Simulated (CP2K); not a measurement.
**Inner-shell spectrum of furan**

Aim: the absorption lines of gas-phase furan (C K edge), atom by atom, and how they depend on functional, basis and the core-level correction. Measured (soft X-ray transmission XANES with attosecond high-harmonic source, reported in Non-Adiabatic Electronic and Vibrational Ring-Opening Dynamics resolved with Attosecond Core-Level Spectroscopy, arxiv:2209.04330, 2022): first C 1s → π* (here C1 (bonded to 2 C and H)) at 285.6 eV and second C 1s → π* (here C3 (bonded to C, O and H)) at 286.5 eV.

Method: linear-response TDDFT with core-valence separation, all-electron GAPW, in CP2K 2026.2.

### 1. Starting point

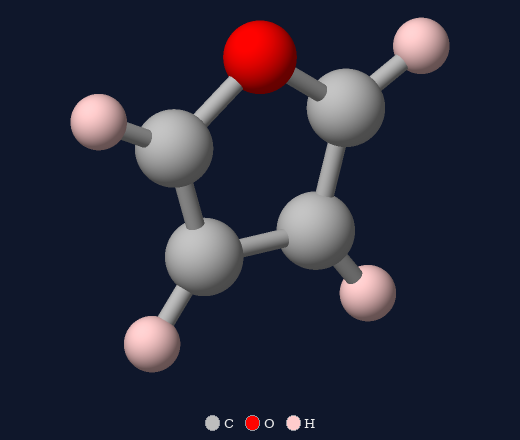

The starting structure, seen tilted (carbon light grey, oxygen red, hydrogen pink).

Bond lengths: C1–C2 1.416 Å, C2–C3 1.375 Å, C3–O4 1.358 Å, C1–C5 1.375 Å, O4–C5 1.358 Å, C1–H6 1.081 Å, C2–H7 1.081 Å, C3–H8 1.081 Å, C5–H9 1.081 Å. Angles: C1–C2–C3 106.1°, C1–C2–H7 127.7°, C3–C2–H7 126.1°, C2–C1–C5 106.1°, C2–C1–H6 127.7°, C5–C1–H6 126.1°, C2–C3–O4 110.4°, C2–C3–H8 134.0°, O4–C3–H8 115.6°, C3–O4–C5 106.8°, C1–C5–O4 110.4°, C1–C5–H9 134.0°, O4–C5–H9 115.6°.

### 2. Relaxing the start structure

The start structure is a rough guess, built from the bonding pattern.

Contents of run.inp:

```
&GLOBAL
  PROJECT mol
  RUN_TYPE GEO_OPT
  PRINT_LEVEL LOW
  PREFERRED_DIAG_LIBRARY SCALAPACK
&END GLOBAL
&MOTION
  &GEO_OPT
    OPTIMIZER BFGS
    MAX_ITER 60
    MAX_FORCE 6.0E-4
    MAX_DR 6.0E-3
    RMS_DR 3.0E-3
  &END GEO_OPT
&END MOTION
&FORCE_EVAL
  &DFT
    BASIS_SET_FILE_NAME BASIS_MOLOPT_UZH
    POTENTIAL_FILE_NAME POTENTIAL_UZH
    CHARGE 0
    &MGRID
      CUTOFF 320
      REL_CUTOFF 40
    &END MGRID
    &SCF
      EPS_SCF 1.0E-6
      MAX_SCF 60
    &END SCF
    &XC
      &XC_FUNCTIONAL PBE
      &END XC_FUNCTIONAL
    &END XC
  &END DFT
  &SUBSYS
    &CELL
      ABC 12 12 12
      PERIODIC XYZ
    &END CELL
    &TOPOLOGY
      &CENTER_COORDINATES
      &END CENTER_COORDINATES
    &END TOPOLOGY
    &COORD
      C     0.377600    0.949700   -0.115800
      C    -0.929600    0.407700   -0.165800
      C    -0.794000   -0.940600    0.070000
      O     0.512300   -1.259700    0.261300
      C     1.219500   -0.105800    0.147100
      H     0.671500    1.980500   -0.253800
      H    -1.856200    0.932500   -0.350500
      H    -1.490000   -1.765500    0.131500
      H     2.288800   -0.198800    0.276000
    &END COORD
    &KIND C
      BASIS_SET TZV2P-MOLOPT-PBE-GTH-q4
      POTENTIAL GTH-PBE-q4
    &END KIND
    &KIND O
      BASIS_SET TZV2P-MOLOPT-PBE-GTH-q6
      POTENTIAL GTH-PBE-q6
    &END KIND
    &KIND H
      BASIS_SET TZV2P-MOLOPT-PBE-GTH-q1
      POTENTIAL GTH-PBE-q1
    &END KIND
  &END SUBSYS
&END FORCE_EVAL
```

Launch:

```
$ OMP_NUM_THREADS=2 cp2k.psmp -i run.inp -o run.out
```

Numbers of over 12 decimals in the logs are rounded to 6 here.

The log of the run:

```text
 [... set-up and first SCF ...]
    15 DIIS/Diag.  0.69E-06    1.3     0.00000066       -41.1160724770  1.92E-13
  *** SCF run converged in    15 steps ***
  Electronic density on regular grids:        -25.9999999724        0.0000000276
  Core density on regular grids:               25.9999999983       -0.0000000017
  Total charge density on r-space grids:        0.0000000259
  Total charge density g-space grids:           0.0000000259
  Overlap energy of the core charge distribution:               2.49142e-06
[...]
Total charge density on r-space grids:        0.0000000341
  Total charge density g-space grids:           0.0000000341
  Overlap energy of the core charge distribution:               2.49782e-06
  Self energy of the core charge distribution:               -100.493747
  Core Hamiltonian energy:                                     30.456503
  Hartree energy:                                              40.771500
  Exchange-correlation energy:                                -11.851204
  Total energy:                                               -41.116944
 ENERGY| Total FORCE_EVAL ( QS ) energy [hartree]            -41.116944
```

It took 2 min on 2 threads of Arm Neoverse V1, shared host; peak memory 1 GiB; 3.3 min of CPU time.

The optimisation converged. Bond lengths (Å): C1–C2 1.435, C1–C5 1.366, C2–C3 1.366, C3–O4 1.377, O4–C5 1.376, C–H 1.083 to 1.084.

### 3. C K edge, PBEh(45%), aug-cc-pVDZ

One atom of each bonding pattern is excited: C1 (bonded to 2 C and H), counted 2 times and C3 (bonded to C, O and H), counted 2 times.

Contents of run.inp:

```
&GLOBAL
  PROJECT mol
  RUN_TYPE ENERGY
  PRINT_LEVEL LOW
  PREFERRED_DIAG_LIBRARY SCALAPACK
&END GLOBAL
&FORCE_EVAL
  &DFT
    BASIS_SET_FILE_NAME EMSL_BASIS_SETS
    POTENTIAL_FILE_NAME POTENTIAL
    AUTO_BASIS RI_XAS MEDIUM
    CHARGE 0
    &MGRID
      CUTOFF 300
      REL_CUTOFF 50
      NGRIDS 5
    &END MGRID
    &QS
      METHOD GAPW
    &END QS
    &POISSON
      PERIODIC NONE
      PSOLVER WAVELET
    &END POISSON
    &SCF
      SCF_GUESS ATOMIC
      EPS_SCF 1.0E-07
      MAX_SCF 60
    &END SCF
    &XC
      &XC_FUNCTIONAL
        &HYB_GGA_XC_PBEH
          _BETA 0.45
        &END HYB_GGA_XC_PBEH
      &END XC_FUNCTIONAL
      &HF
        FRACTION 0.45
        &MEMORY
          MAX_MEMORY 3600
        &END MEMORY
      &END HF
    &END XC
    &XAS_TDP
      &DONOR_STATES
        DEFINE_EXCITED BY_INDEX
        ATOM_LIST 1 3
        STATE_TYPES 1s 1s
        N_SEARCH 5
        LOCALIZE
      &END DONOR_STATES
      TAMM_DANCOFF T
      N_EXCITED 30
      GRID C 150 200
      &KERNEL
        RI_REGION 3
        &XC_FUNCTIONAL
          &HYB_GGA_XC_PBEH
            _BETA 0.45
          &END HYB_GGA_XC_PBEH
        &END XC_FUNCTIONAL
        &EXACT_EXCHANGE
          FRACTION 0.45
        &END EXACT_EXCHANGE
      &END KERNEL
    &END XAS_TDP
    &LOCALIZE
    &END LOCALIZE
  &END DFT
  &SUBSYS
    &CELL
      ABC 13 13 13
      PERIODIC NONE
    &END CELL
    &TOPOLOGY
      &CENTER_COORDINATES
      &END CENTER_COORDINATES
    &END TOPOLOGY
    &COORD
      C     0.387210    0.947625   -0.115703
      C    -0.936440    0.396603   -0.166499
      C    -0.804735   -0.941404    0.072209
      O     0.518720   -1.267001    0.269054
      C     1.228647   -0.095018    0.148754
      H     0.672998    1.983501   -0.259139
      H    -1.862842    0.927641   -0.355498
      H    -1.503783   -1.766702    0.131172
      H     2.300224   -0.185246    0.275650
    &END COORD
    &KIND C
      BASIS_SET aug-cc-pVDZ
      POTENTIAL ALL
    &END KIND
    &KIND O
      BASIS_SET aug-cc-pVDZ
      POTENTIAL ALL
    &END KIND
    &KIND H
      BASIS_SET aug-cc-pVDZ
      POTENTIAL ALL
    &END KIND
  &END SUBSYS
&END FORCE_EVAL
```

The log of the run:

```text
[banner, memory and clock lines left out]
 [... set-up lines ...]
 [... banner ...]
 TOTAL NUMBERS AND MAXIMUM NUMBERS
  Total number of            - Atomic kinds:                                   3
                             - Atoms:                                          9
                             - Shell sets:                                    60
                             - Shells:                                        65
                             - Primitive Cartesian functions:                113
                             - Cartesian basis functions:                    161
                             - Spherical basis functions:                    151
  Maximum angular momentum of the orbital basis functions:                     2
 SCF PARAMETERS         Density guess:                                    ATOMIC
                        max_scf:                                              60
                        max_scf_history:                                       0
                        max_diis:                                              4
                        eps_scf:                                        1.00E-07
                        eps_scf_history:                                0.00E+00
                        eps_diis:                                       1.00E-01
                        eps_eigval:                                     1.00E-05
                        level_shift [a.u.]:                             0.000000
                        Mixing method:                           DIRECT_P_MIXING
                        No outer SCF
 Extrapolation method: initial_guess
 Number of electrons:                                                         36
 Number of occupied orbitals:                                                 18
 Number of molecular orbitals:                                                18
 Number of orbital functions:                                                151
 Number of independent orbital functions:                                    151
 SCF WAVEFUNCTION OPTIMIZATION
  Step     Update method      Time    Convergence         Total energy    Change
     1 P_Mix/Diag. 0.40E+00    9.7     0.65631339      -231.2997675799 -2.31E+02
     2 P_Mix/Diag. 0.40E+00    2.7     0.35762701      -230.5194728321  7.80E-01
     3 P_Mix/Diag. 0.40E+00    2.7     0.20666160      -230.1638531000  3.56E-01
     4 P_Mix/Diag. 0.40E+00    2.7     0.12177259      -229.9932697109  1.71E-01
     5 P_Mix/Diag. 0.40E+00    2.7     0.07361062      -229.9068202566  8.64E-02
     6 DIIS/Diag.  0.44E-02    2.7     0.07573459      -229.8608476756  4.60E-02
     7 DIIS/Diag.  0.16E-02    2.7     0.00120368      -229.8006484842  6.02E-02
     8 DIIS/Diag.  0.23E-02    2.6     0.00420410      -229.8006446307  3.85E-06
     9 DIIS/Diag.  0.39E-03    2.5     0.00021359      -229.8006519620 -7.33E-06
    10 DIIS/Diag.  0.85E-04    2.6     0.00019709      -229.8006522612 -2.99E-07
    11 DIIS/Diag.  0.20E-04    2.6     0.00000995      -229.8006522811 -1.99E-08
    12 DIIS/Diag.  0.16E-04    2.7     0.00000815      -229.8006522814 -3.45E-10
    13 DIIS/Diag.  0.43E-05    2.7     0.00000242      -229.8006522816 -1.39E-10
    14 DIIS/Diag.  0.89E-06    2.7     0.00000090      -229.8006522816 -1.45E-11
    15 DIIS/Diag.  0.13E-06    2.7     0.00000017      -229.8006522816 -1.88E-12
    16 DIIS/Diag.  0.31E-07    2.6     0.00000004      -229.8006522816 -4.26E-13
  *** SCF run converged in    16 steps ***
  Electronic density on regular grids:        -26.6943703028        9.3056296972
  Core density on regular grids:               36.0000000000       -0.0000000000
  Hard and soft densities (Lebedev):         -189.3215954560     -180.0159653795
  Total Rho_soft + Rho1_hard - Rho1_soft      -36.0000003793
  Total charge density (r-space):              -0.0000003793
  Total Rho_soft + Rho0_soft (g-space):        -0.0000004381
  Overlap energy of the core charge distribution:               9.40195e-06
  Self energy of the core charge distribution:               -195.003003
  Core Hamiltonian energy:                                    -33.997678
  Hartree energy:                                              71.048522
  Exchange-correlation energy:                                 -7.259296
  Hartree-Fock Exchange energy:                               -13.645270
  GAPW| Exc from hard and soft atomic rho1:                   -10.578421
  GAPW| local Eh = 1 center integrals:                        -40.365517
  Total energy:                                              -229.800652
  !===========================================================================!
  !                              XAS TDP                                      !
  !    Starting TDDFPT driven X-rays absorption spectroscopy calculations     !
  !===========================================================================!
  # Create and initialize the XAS_TDP environment
 LOCALIZE| The spread relative to a set of orbitals is computed
 LOCALIZE| Orbitals to be localized: Those with index between          1 and        5
 LOCALIZE| Spread defined by the Berry phase operator
 LOCALIZE| Optimal unitary transformation generated by Jacobi algorithm
  XAS_TDP| Reference calculation: Restricted Closed-Shell Kohn-Sham
  XAS_TDP| Tamm-Dancoff Approximation (TDA): On
  XAS_TDP| Transition Dipole Representation: VELOCITY
  XAS_TDP| EPS_PGF_XAS: 1.0E-05 (= EPS_PGF_ORB)
  XAS_TDP| EPS_FILTER: 1.0E-10
  XAS_TDP| Radial Grid(s) Info: Kind,  na,  nr
                                   C, 150, 200
  XAS_TDP| RI Region's Radius:  3.00 Ang
  XAS_TDP| XC Kernel Functional(s) used for the kernel:
 [... set-up lines ...]
  XAS_TDP| Exact Exchange Kernel: Yes
  EXACT_EXCHANGE| Scale: 0.450
  EXACT_EXCHANGE| Potential : Coulomb
  EXACT_EXCHANGE| EPS_SCREENING: 1.0E-08
  XAS_TDP| Overlap matrix occupation:  1.00
  # Localizing core orbitals for better identification
    Spread Functional     sum_in -w_i ln(|z_in|^2)    sum_in w_i(1-|z_in|^2)
                          sum_in w_i(1-|z_in|^2)/n
    Initial Spread (Berry) :                 6.6407868982        6.3953375420
                                             1.2790675084
    Localization by iterative Jacobi rotation
    Localization  for spin   1 converged in      3 iterations
    Spread Functional     sum_in -w_i ln(|z_in|^2)    sum_in w_i(1-|z_in|^2)
                          sum_in w_i(1-|z_in|^2)/n
    Total Spread (Berry) :                   0.4472252484        0.4467718159
                                             0.0893543632
  # Diagonalize localized MOs wrt the KS matrix in the subspace of each excited
    atom for better donor state identification.
  # Assign the relevant subset of the    5  lowest energy MOs to excited atoms
                    Associated    Associated        Distance to   MO spread (Ang^2)
  Spin  MO index    atom index     atom kind    MO center (Ang)   -w_i ln(|z_ij|^2)
     1         2             3             C          1.309E-04           2.756E-02
     1         5             1             C          2.015E-05           2.757E-02
  # Integrating the xc kernel on the atomic grids ...
      Excited atom, natoms in RI_REGION:
                 1                    8
                 3                    7
  # Computing the RI 3-center Coulomb integrals ...
  # Computing the RI 3-center Exchange integrals for batch    1(/   1) of 2 atoms of kind: C
  # Start of calculations for donor state of type 1s for atom   1 of kind C
    The following localized MO(s) have been associated with the donor state(s)
    based on the overlap with the components of a minimal STO basis:
                                             Spin   MO index     overlap(sum)
                                                1          5          0.98206
    The next best overlap for spin 1 is 0.00000 for MO with index    1
    Mulliken population analysis retricted to the associated MO(s) yields:
                                                  Spin  MO index     charge
                                                     1         5      0.981
    Calculations done:
    First singlet XAS excitation energy (eV):                282.053537
  # Start of calculations for donor state of type 1s for atom   3 of kind C
    The following localized MO(s) have been associated with the donor state(s)
    based on the overlap with the components of a minimal STO basis:
                                             Spin   MO index     overlap(sum)
                                                1          2          0.98748
    The next best overlap for spin 1 is 0.00000 for MO with index    1
    Mulliken population analysis retricted to the associated MO(s) yields:
                                                  Spin  MO index     charge
                                                     1         2      0.987
    Calculations done:
    First singlet XAS excitation energy (eV):                282.728826
  !===========================================================================!
  !     End of TDDFPT driven X-rays absorption spectroscopy calculations      !
  !===========================================================================!
 ENERGY| Total FORCE_EVAL ( QS ) energy [hartree]           -229.800652
```

Run time: 60 s. Hardware: 2 threads; peak memory 1.6 GiB.

151 basis functions. The leading line of an atom is its first one with 35 % of the strongest within 2.5 eV of its lowest line over the strength cut. The first lines with a strength over 0.0015, states within 0.01 eV together:

```
                              atom  energy (eV)  states  strength, one atom
 C1 (bonded to 2 C and H), 2 alike       282.05       1              0.0463
                                         284.21       1              0.0094
                                         284.33       1              0.0085
                                         285.25       1              0.0017
                                         285.82       2              0.0023
                                         285.94       1              0.0036
                                         286.03       1              0.0025
C3 (bonded to C, O and H), 2 alike       282.73       1              0.0532
                                         285.55       1              0.0143
                                         286.35       1              0.0122
                                         286.55       1              0.0054
                                         286.59       1              0.0030
                                         286.83       1              0.0050
                                         287.17       2              0.0050
```

On this uncorrected scale the thresholds (GW2X ionisation energy less its shift, from the run below) lie at C1 286.0 and C3 287.4 eV; lines above them are discretised continuum.

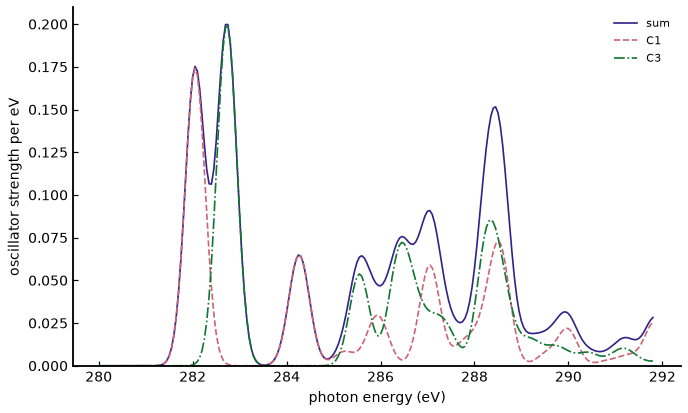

The C K spectrum of all atoms, Gaussian full width 0.5 eV.

### 4. GW2X correction, C K edge

Changed: GW2X switched on. The orbitals of the earlier run with this functional and basis are copied in, so most of the SCF is skipped.

Edit run.inp of step 3 so:

```diff
@@ -25,3 +25,3 @@
     &SCF
-      SCF_GUESS ATOMIC
+      SCF_GUESS RESTART
       EPS_SCF 1.0E-07
@@ -64,2 +64,4 @@
       &END KERNEL
+      &GW2X
+      &END GW2X
     &END XAS_TDP
```

The log of the run:

```text
 [... SCF ...]
 Total energy:                                              -229.800652
 [...]
  # Start of calculations for donor state of type 1s for atom   1 of kind C
    The following localized MO(s) have been associated with the donor state(s)
    based on the overlap with the components of a minimal STO basis:
                                             Spin   MO index     overlap(sum)
                                                1          5          0.98206
    The next best overlap for spin 1 is 0.00000 for MO with index    1
    Mulliken population analysis retricted to the associated MO(s) yields:
                                                  Spin  MO index     charge
                                                     1         5      0.981
    - GW2X correction for donor MO with spin  1 and MO index    5:
                             iteration                convergence (eV)
                                     1                       11.257886
                                     2                        1.834211
                                     3                        0.020347
                                     4                        0.000002
      Final GW2X shift for this donor MO (eV):   5.990834
    Calculations done:
    First singlet XAS excitation energy (eV):                288.044372
    Ionization potentials for XPS (GW2X):                    292.024272
  # Start of calculations for donor state of type 1s for atom   3 of kind C
    The following localized MO(s) have been associated with the donor state(s)
    based on the overlap with the components of a minimal STO basis:
                                             Spin   MO index     overlap(sum)
                                                1          2          0.98748
    The next best overlap for spin 1 is 0.00000 for MO with index    1
    Mulliken population analysis retricted to the associated MO(s) yields:
                                                  Spin  MO index     charge
                                                     1         2      0.987
    - GW2X correction for donor MO with spin  1 and MO index    2:
                             iteration                convergence (eV)
                                     1                       11.087164
                                     2                        2.138091
                                     3                        0.030258
                                     4                        0.000005
      Final GW2X shift for this donor MO (eV):   5.841853
    Calculations done:
    First singlet XAS excitation energy (eV):                288.570679
    Ionization potentials for XPS (GW2X):                    293.236597
  !===========================================================================!
  !     End of TDDFPT driven X-rays absorption spectroscopy calculations      !
  !===========================================================================!
 ENERGY| Total FORCE_EVAL ( QS ) energy [hartree]           -228.640487
```

Wall time 22 s (2 threads); peak memory 1.6 GiB; 38 s of CPU time.

The closing ENERGY line (-228.640 Ha) differs from the SCF total energy (-229.801 Ha); it is printed after the GW2X step and isn't used here.

Against PBEh(45%) in aug-cc-pVDZ, the leading lines move by +5.99 eV (C1, to 288.04) and +5.84 eV (C3, to 288.57).

```
atom  GW2X shift (eV)  core ionisation energy (eV)  leading line (eV)  term value (eV)
  C1             5.99                       292.02             288.04             3.98
  C3             5.84                       293.24             288.57             4.67
```

(Continued in part 2 of 2.)

[Banner, clock and machine lines of the logs are left out without a mark of their own.]

[Logs are printed without paths, hosts, clocks, repeated set-up lines and the standing remarks that a program may print on its own settings, such as how far it seeks lower states.]

[Hosts, paths, dates, database ids (printed as entryN), source tags and the programs' standing remarks are cut or masked in the printed files.]
